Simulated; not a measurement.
# TaH (singlet): one geometry, many settings at distance Ta1–H2 = 3.847 Å

What do other methods and options give for TaH (singlet) at this geometry, and how long do they take?

Computed with an electronic-structure code, Gaussian basis. Level: the settings change from run to run.

24 further runs of the same task are left out: 2 for a known fault of the program, 18 that didn't finish, 4 set aside as unsound or not needed.

## (1) What is computed

The geometry derives from a PBE0/def2-TZVP stationary point (not a proven minimum). One bond is set to the value named and the two fragments are kept rigid. No spin-orbit coupling is included. Elements past krypton take def2 core potentials.

2 atoms, charge 0, spin multiplicity 1.

Atoms are counted from 1 here; the program's logs count them from 0.

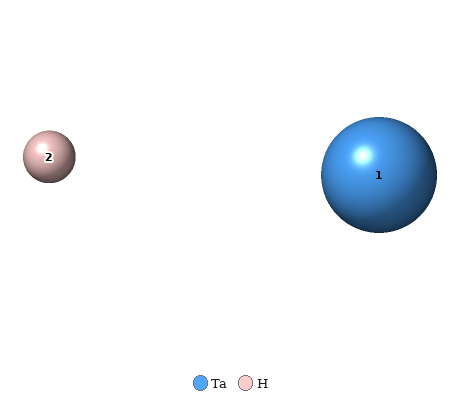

The structure; tantalum blue, hydrogen pink; atoms are numbered from 1 in the order of the file.

## (2) NEVPT2(6,6)/def2-SVPD

Contents of in.yaml:

```yaml
crystal:
  periodic: [false, false, false]
  atoms:
    - {symbol: Ta, position_ang: [0.000000, 0.000000, 0.000000]}
    - {symbol: H, position_ang: [0.000000, 0.000000, 3.847000]}
basis:
  gaussian: {orbitals: def2-SVPD}
correlation: {method: sc_nevpt2, electrons: outside_noble_gas, active_space: {window: {electrons: 6, orbitals: 6}, states: [{multiplicity: 1, weights: [1, 1, 0.5]}]}}
accuracy: high
output: {forces: true}
```

On the command line:

```bash
$ dft run in.yaml --threads 1 --pin off --events-out ev --progress --plain --max-ram 2393MiB
```

The log of the run (excerpt; [...] marks lines left out):

```text
Functional definition: HF
  name "HF"
  cite "Fock, Z. Phys. 61, 126 (1930) doi:10.1007/BF01340294"
  parent pbe
[...]
741 factors; integrals over basis functions are off by at most 3.1e-9 eV
[...]
mean field -1540.33468880 eV, -56.6062557370 hartree, gradient 4.3e-8 eV, S^2 0.000000; 11 other end points of the search recorded, 0 dependent functions left out; unrestricted orbitals would lower it
reference -1540.33468880 eV, -56.6062557370 hartree; 7, 7 occupied and 36, 36 virtual orbitals, 741 factors
state -1544.18240626 eV, -56.7476567457 hartree
state -1544.16205208 eV, -56.7469087432 hartree
state -1543.84345406 eV, -56.7352004819 hartree
state -1544.18240626 eV, -56.7476567457 hartree; corrected -1545.28069991 eV, -56.7880182930 hartree
state -1544.16205208 eV, -56.7469087432 hartree; corrected -1545.25686991 eV, -56.7871425566 hartree
state -1543.84345406 eV, -56.7352004819 hartree; corrected -1545.01042630 eV, -56.7780859208 hartree
state -1544.01187192 eV, -56.7413897243 hartree
state -1543.92570912 eV, -56.7382232996 hartree
state -1543.84549882 eV, -56.7352756257 hartree
state -1544.01187192 eV, -56.7413897243 hartree; corrected -1545.21031528 eV, -56.7854317055 hartree
state -1543.92570912 eV, -56.7382232996 hartree; corrected -1545.17010767 eV, -56.7839541028 hartree
state -1543.84549882 eV, -56.7352756257 hartree; corrected -1545.03971873 eV, -56.7791623978 hartree
state -1544.18240626 eV, -56.7476567457 hartree; corrected -1545.28069991 eV, -56.7880182930 hartree
state -1544.16205208 eV, -56.7469087432 hartree; corrected -1545.25686991 eV, -56.7871425566 hartree
state -1543.84345406 eV, -56.7352004819 hartree; corrected -1545.01042630 eV, -56.7780859208 hartree
[...]
WARN: the results are in doubt because close orbitals or states may skew the forces
Total energy: -1545.21711319 eV, -56.7856815240 hartree
Atom 0 at     0.000000     0.000000     0.000000 Å, force     0.000000    -0.000000     0.017363 eV/Å
Atom 1 at     0.000000     0.000000     3.847000 Å, force    -0.000000     0.000000    -0.017363 eV/Å
Dipole moment:    -0.000000    -0.000000    -0.003223 e Å
In doubt: close orbitals or states may skew the forces
```

Run time: 7.5 s. Hardware: 1 thread of Arm Neoverse V2, shared host.

From the report: 208 determinants; active occupations (of the averaged states) 1.92, 1.52, 1.02, 0.74, 0.72, 0.08. The program marks this result as in doubt; its last lines say why.

## (3) BCCD(T) on RHF/def2-SVP

Contents of in.yaml:

```yaml
crystal:
  periodic: [false, false, false]
  atoms:
    - {symbol: Ta, position_ang: [0.000000, 0.000000, 0.000000]}
    - {symbol: H, position_ang: [0.000000, 0.000000, 3.847000]}
basis:
  gaussian: {orbitals: def2-SVP, fitting: {mean_field: def2-universal-jkfit}}
magnetization: {spin_polarized: false}
correlation: {method: bccd_t, electrons: outside_noble_gas}
output: {forces: true}
```

The command is unchanged.

The log of the run (excerpt; [...] marks lines left out):

```text
Functional definition: HF
  name "HF"
  cite "Fock, Z. Phys. 61, 126 (1930) doi:10.1007/BF01340294"
  parent pbe
[...]
245 factors; integrals over basis functions are off by at most 6.3e-1 eV
[...]
mean field -1540.30597420 eV, -56.6052004950 hartree, gradient 4.5e-6 eV, S^2 0.000000; 15 other end points of the search recorded, 0 dependent functions left out; unrestricted orbitals would lower it
[...]
determinant -1540.30597420 eV, -56.6052004950 hartree, with singles and doubles -1544.85337497 eV, -56.7723143910 hartree
determinant -1540.30380599 eV, -56.6051208149 hartree, with singles and doubles -1544.97922789 eV, -56.7769394006 hartree
determinant -1540.22692661 eV, -56.6022955497 hartree, with singles and doubles -1545.05953421 eV, -56.7798906032 hartree
determinant -1539.31532903 eV, -56.5687949565 hartree, with singles and doubles -1542.48742783 eV, -56.6853674373 hartree
[...]
unrestricted determinant -1544.28963362 eV, -56.7515972785 hartree, S^2 2.2462
4 core orbitals not correlated: weight in the atoms' cores, before any rotation towards them, 1.000 or more for the frozen orbitals, at most 0.000 for the correlated occupied ones
reference -1540.30597420 eV, -56.6052004950 hartree; 3, 3 occupied and 30, 30 virtual orbitals, 245 factors
second order -2.50694988 eV of doubles, -0.00000000 eV of singles
cycle   1  -1.71106425 eV  change     3.1e0 eV  update    1.0e0
[...]
cycle  15  -4.88620136 eV  change    6.5e-9 eV  update   2.2e-9
perturbative correction -0.61328736 eV, -0.0225378949 hartree
WARN: these amplitudes may be one of several solutions (largest doubles amplitude 0.82, level shift 0.00 eV)
[...]
Total energy: -1545.80546293 eV, -56.8073029780 hartree
Atom 0 at     0.000000     0.000000     0.000000 Å, force     0.000000     0.000000    -0.102576 eV/Å
Atom 1 at     0.000000     0.000000     3.847000 Å, force    -0.000000    -0.000000     0.102576 eV/Å
Dipole moment:    -0.000000    -0.000000     0.045056 e Å
```

Run time: 6.5 s. Hardware: 1 thread of Arm Neoverse V2, shared host.

From the report: correlation -5.4995 eV; largest double amplitude 0.82. The report flags that the cluster equations may have other roots.

## (4) CCSD(T) on UHF/def2-SVP

Contents of in.yaml:

```yaml
crystal:
  periodic: [false, false, false]
  atoms:
    - {symbol: Ta, position_ang: [0.000000, 0.000000, 0.000000]}
    - {symbol: H, position_ang: [0.000000, 0.000000, 3.847000]}
basis:
  gaussian: {orbitals: def2-SVP}
magnetization: {spin_polarized: true, initial_magnetization: 0}
correlation: {method: ccsd_t, electrons: valence}
```

Same command.

The log of the run (excerpt; [...] marks lines left out):

```text
Functional definition: HF
  name "HF"
  cite "Fock, Z. Phys. 61, 126 (1930) doi:10.1007/BF01340294"
  parent pbe
[...]
368 factors; integrals over basis functions are off by at most 6.0e-4 eV
[...]
mean field -1544.28969341 eV, -56.7515994756 hartree, gradient 1.8e-10 eV, S^2 2.246187; 94 other end points of the search recorded, 0 dependent functions left out
determinant -1544.28969341 eV, -56.7515994756 hartree, with singles and doubles -1549.39949763 eV, -56.9393813172 hartree
determinant -1544.26762105 eV, -56.7507883313 hartree, with singles and doubles -1549.38556778 eV, -56.9388694047 hartree
determinant -1544.25709429 eV, -56.7504014800 hartree, with singles and doubles -1549.37363346 eV, -56.9384308265 hartree
determinant -1544.21081367 eV, -56.7487006986 hartree, with singles and doubles -1549.35318131 eV, -56.9376792239 hartree
[...]
determinant -1543.75809797 eV, -56.7320637037 hartree, with singles and doubles -1549.18231428 eV, -56.9313999763 hartree
determinant -1543.74566669 eV, -56.7316068626 hartree, with singles and doubles -1549.17120813 eV, -56.9309918330 hartree
determinant -1543.65111093 eV, -56.7281320025 hartree, with singles and doubles -1548.91894306 eV, -56.9217212626 hartree
determinant -1543.62042807 eV, -56.7270044281 hartree, with singles and doubles -1548.89977934 eV, -56.9210170088 hartree
[...]
reference -1544.16542267 eV, -56.7470326102 hartree; 7, 7 occupied and 30, 30 virtual orbitals, 368 factors
second order -4.73757716 eV of doubles, -0.00000000 eV of singles
cycle   1  -5.21327655 eV  change    2.8e-6 eV  update   2.2e-4
[...]
cycle   5  -5.21328117 eV  change   -1.4e-6 eV  update   1.5e-5
perturbative correction -0.35523842 eV, -0.0130547712 hartree
WARN: the results are in doubt because among natural orbitals the method converges to other amplitudes
Total energy: -1549.73394226 eV, -56.9516719308 hartree
In doubt: among natural orbitals the method converges to other amplitudes
```

It took 38 s on 1 thread of Arm Neoverse V2, shared host.

From the report: ⟨S²⟩ of the determinant 2.012 (pure singlet: 0.00); correlation -5.5685 eV; T1 0.022; largest double amplitude 0.16. The determinant is far from a pure spin state, so its energy mixes those of several spin states (harmless only where they are near-degenerate, as at dissociation). Mind the lines of doubt at the end of the log.

## (5) BCCD on RHF/def2-SVP

Contents of in.yaml:

```yaml
crystal:
  periodic: [false, false, false]
  atoms:
    - {symbol: Ta, position_ang: [0.000000, 0.000000, 0.000000]}
    - {symbol: H, position_ang: [0.000000, 0.000000, 3.847000]}
basis:
  gaussian: {orbitals: def2-SVP}
magnetization: {spin_polarized: false}
hamiltonian: {pseudopotentials: {relativity: none}}
correlation: {method: bccd, electrons: all, diis_vectors: 4}
```

Launched as before.

The log of the run (excerpt; [...] marks lines left out):

```text
Functional definition: HF
  name "HF"
  cite "Fock, Z. Phys. 61, 126 (1930) doi:10.1007/BF01340294"
  parent pbe
[...]
368 factors; integrals over basis functions are off by at most 6.0e-4 eV
[...]
mean field -1540.30536567 eV, -56.6051781319 hartree, gradient 5.2e-6 eV, S^2 0.000000; 15 other end points of the search recorded, 0 dependent functions left out; unrestricted orbitals would lower it
[...]
determinant -1540.30536567 eV, -56.6051781319 hartree, with singles and doubles -1547.91221067 eV, -56.8847245295 hartree
determinant -1540.30320331 eV, -56.6050986667 hartree, with singles and doubles -1548.00529800 eV, -56.8881454258 hartree
determinant -1540.22632010 eV, -56.6022732606 hartree, with singles and doubles -1548.11978226 eV, -56.8923526449 hartree
determinant -1539.31464732 eV, -56.5687699039 hartree, with singles and doubles -1545.69160595 eV, -56.8031188113 hartree
determinant -1538.64943822 eV, -56.5443239207 hartree, with singles and doubles -1545.79615353 eV, -56.8069608640 hartree
determinant -1538.39645599 eV, -56.5350269951 hartree, with singles and doubles -1545.38220949 eV, -56.7917487010 hartree
determinant -1540.30536567 eV, -56.6051781319 hartree, with singles and doubles -1548.13313726 eV, -56.8928434321 hartree
determinant -1540.30320331 eV, -56.6050986667 hartree, with singles and doubles -1548.17741683 eV, -56.8944706760 hartree
determinant -1540.22632010 eV, -56.6022732606 hartree, with singles and doubles -1548.16409078 eV, -56.8939809530 hartree
unrestricted determinant -1544.28969142 eV, -56.7515994025 hartree, S^2 2.2462
reference -1540.30320331 eV, -56.6050986667 hartree; 7, 7 occupied and 30, 30 virtual orbitals, 368 factors
second order -5.92339878 eV of doubles, -0.00000000 eV of singles
cycle   1  -5.48704264 eV  change     2.4e0 eV  update   7.8e-1
[...]
cycle 115  -7.90946594 eV  change    1.4e-5 eV  update   1.5e-5
WARN: these amplitudes may be one of several solutions (largest doubles amplitude 0.57, level shift 0.00 eV)
Total energy: -1548.21266925 eV, -56.8957661787 hartree
```

Wall time 7 s (1 thread of Arm Neoverse V2, shared host).

From the report: correlation -7.9095 eV; largest double amplitude 0.57. The report flags that the cluster equations may have other roots.

## (6) HF/def2-SVP

Contents of in.yaml:

```yaml
crystal:
  periodic: [false, false, false]
  atoms:
    - {symbol: Ta, position_ang: [0.000000, 0.000000, 0.000000]}
    - {symbol: H, position_ang: [0.000000, 0.000000, 3.847000]}
basis:
  gaussian: {orbitals: def2-SVP}
magnetization: {spin_polarized: true, initial_magnetization: 0}
hamiltonian: {xc: hf}
output: {forces: true, orbitals: {seedname: orbitals}}
```

The command is unchanged.

The log of the run (excerpt; [...] marks lines left out):

```text
Functional definition: HF
  name "HF"
  cite "Fock, Z. Phys. 61, 126 (1930) doi:10.1007/BF01340294"
  parent pbe
[...]
368 factors; integrals over basis functions are off by at most 6.0e-4 eV
[...]
mean field -1544.28969341 eV, -56.7515994756 hartree, gradient 1.6e-10 eV, S^2 2.246187; 31 other end points of the search recorded, 0 dependent functions left out
[...]
reference -1544.28969341 eV, -56.7515994756 hartree; 7, 7 occupied and 30, 30 virtual orbitals, 368 factors
Total energy: -1544.28969341 eV, -56.7515994756 hartree
Atom 0 at     0.000000     0.000000     0.000000 Å, force     0.000000     0.000000     0.009435 eV/Å
Atom 1 at     0.000000     0.000000     3.847000 Å, force     0.000000    -0.000000    -0.009435 eV/Å
Dipole moment:    -0.000000    -0.000000    -0.016256 e Å
```

Wall time 3.3 s (1 thread of Arm Neoverse V2, shared host).

From the report: ⟨S²⟩ of the determinant 2.246 (pure singlet: 0.00). The determinant is far from a pure spin state, so its energy mixes those of several spin states (harmless only where they are near-degenerate, as at dissociation).

## (7) CCSD on UHF/def2-SVP

Edit in.yaml of step 6 so:

```diff
@@ -8,3 +8,3 @@
 magnetization: {spin_polarized: true, initial_magnetization: 0}
-hamiltonian: {xc: hf}
-output: {forces: true, orbitals: {seedname: orbitals}}
+hamiltonian: {pseudopotentials: {relativity: scalar}}
+correlation: {method: ccsd, electrons: outside_noble_gas, diis_vectors: 1}
```

The command is unchanged.

The log of the run (excerpt; [...] marks lines left out):

```text
Functional definition: HF
  name "HF"
  cite "Fock, Z. Phys. 61, 126 (1930) doi:10.1007/BF01340294"
  parent pbe
[...]
368 factors; integrals over basis functions are off by at most 6.0e-4 eV
[...]
mean field -1544.28986573 eV, -56.7516058085 hartree, gradient 3.5e-10 eV, S^2 2.246187; 66 other end points of the search recorded, 0 dependent functions left out
determinant -1544.28986573 eV, -56.7516058085 hartree, with singles and doubles -1546.28095382 eV, -56.8247769461 hartree
determinant -1544.26779482 eV, -56.7507947172 hartree, with singles and doubles -1546.26538746 eV, -56.8242048927 hartree
determinant -1544.25726837 eV, -56.7504078775 hartree, with singles and doubles -1546.25353123 eV, -56.8237691846 hartree
determinant -1544.21098629 eV, -56.7487070424 hartree, with singles and doubles -1546.25488081 eV, -56.8238187804 hartree
[...]
determinant -1544.03102004 eV, -56.7420934048 hartree, with singles and doubles -1546.27786965 eV, -56.8246636050 hartree
determinant -1543.74584109 eV, -56.7316132714 hartree, with singles and doubles -1546.18250789 eV, -56.8211591249 hartree
determinant -1543.65128305 eV, -56.7281383275 hartree, with singles and doubles -1545.85133742 eV, -56.8089888347 hartree
4 core orbitals not correlated: weight in the atoms' cores, before any rotation towards them, 0.999 or more for the frozen orbitals, at most 0.000 for the correlated occupied ones
reference -1544.28986573 eV, -56.7516058085 hartree; 3, 3 occupied and 30, 30 virtual orbitals, 368 factors
second order -1.41911805 eV of doubles, -0.00000000 eV of singles
cycle   1  -2.08836822 eV  change    1.0e-6 eV  update   3.7e-6
WARN: the results are in doubt because among natural orbitals full CI differs from the method by +1.099 eV
Total energy: -1546.37823396 eV, -56.8283519251 hartree
Relativity: scalar
In doubt: among natural orbitals full CI differs from the method by +1.099 eV
```

It took 14 s on 1 thread of Arm Neoverse V2, shared host.

From the report: ⟨S²⟩ of the determinant 2.246 (pure singlet: 0.00); correlation -2.0884 eV; T1 0.017; largest double amplitude 0.29. The determinant is far from a pure spin state, so its energy mixes those of several spin states (harmless only where they are near-degenerate, as at dissociation). Mind the lines of doubt at the end of the log.

## (8) CCSDT(Q) on RHF/def2-SVPD

Contents of in.yaml:

```yaml
crystal:
  periodic: [false, false, false]
  atoms:
    - {symbol: Ta, position_ang: [0.000000, 0.000000, 0.000000]}
    - {symbol: H, position_ang: [0.000000, 0.000000, 3.847000]}
basis:
  gaussian: {orbitals: def2-SVPD}
magnetization: {spin_polarized: false}
correlation: {method: ccsdt_q, electrons: outside_noble_gas}
scf: {lower_state_search: full}
```

Same command.

The log of the run (excerpt; [...] marks lines left out):

```text
Functional definition: HF
  name "HF"
  cite "Fock, Z. Phys. 61, 126 (1930) doi:10.1007/BF01340294"
  parent pbe
[...]
697 factors; integrals over basis functions are off by at most 1.4e-7 eV
[...]
mean field -1540.33468880 eV, -56.6062557370 hartree, gradient 2.6e-6 eV, S^2 0.000000; 15 other end points of the search recorded, 0 dependent functions left out; unrestricted orbitals would lower it
[...]
determinant -1540.33468880 eV, -56.6062557370 hartree, with singles and doubles -1545.13704949 eV, -56.7827392374 hartree
determinant -1540.33456333 eV, -56.6062511263 hartree, with singles and doubles -1545.24265545 eV, -56.7866201847 hartree
determinant -1540.26842748 eV, -56.6038206784 hartree, with singles and doubles -1545.28138895 eV, -56.7880436146 hartree
determinant -1539.36520071 eV, -56.5706277068 hartree, with singles and doubles -1542.86916135 eV, -56.6993958854 hartree
[...]
determinant -1540.33456333 eV, -56.6062511263 hartree, with singles and doubles -1545.35945718 eV, -56.7909125690 hartree
determinant -1540.26842748 eV, -56.6038206784 hartree, with singles and doubles -1545.34264330 eV, -56.7902946703 hartree
unrestricted determinant -1544.29149613 eV, -56.7516657244 hartree, S^2 2.2464
4 core orbitals not correlated: weight in the atoms' cores, before any rotation towards them, 1.000 or more for the frozen orbitals, at most 0.000 for the correlated occupied ones
reference -1540.26842748 eV, -56.6038206784 hartree; 3, 3 occupied and 36, 36 virtual orbitals, 697 factors
second order -2.86736780 eV of doubles, -0.00000000 eV of singles
cycle   1  -3.29862336 eV  change   -4.3e-1 eV  update   3.0e-1
[...]
cycle  68  -5.70413272 eV  change   -1.0e-7 eV  update   2.7e-7
perturbative correction -0.22276673 eV, -0.0081865264 hartree
WARN: these amplitudes may be one of several solutions (largest doubles amplitude 1.17, level shift 0.01 eV)
Total energy: -1546.19532693 eV, -56.8216302157 hartree
```

Run time: 15 s. Hardware: 1 thread of Arm Neoverse V2, shared host.

From the report: correlation -5.9269 eV; T1 0.294; largest double amplitude 1.17. The report flags that the cluster equations may have other roots.

## (9) All runs side by side

 † marks a result that the program doubts.

```tsv
level	correlated	functions	energy (eV)	time
NEVPT2(6,6)/def2-SVPD (mean of several states) †	outside noble gas	43	-1545.2171	7.5 s
BCCD(T) on RHF/def2-SVP †	outside noble gas	37	-1545.8055	6.5 s
CCSD(T) on UHF/def2-SVP †	valence	37	-1549.7339	38 s
BCCD on RHF/def2-SVP †	all	37	-1548.2127	7 s
HF/def2-SVP		37	-1544.2897	3.3 s
CCSD on UHF/def2-SVP (relativity set) †	outside noble gas	37	-1546.3782	14 s
CCSDT(Q) on RHF/def2-SVPD †	outside noble gas	43	-1546.1953	15 s
```

## (10) Results

| quantity | value |
| --- | --- |
| runs | 7 |
| quickest | HF/def2-SVP, 3.3 s |
| slowest | CCSD(T) on UHF/def2-SVP †, 38 s |

Total energies in different bases, with other cores or another treatment of relativity can't be set against each other. CCSD(T) on UHF/def2-SVP † took 11 times as long as HF/def2-SVP; the jobs differ in more than the method.
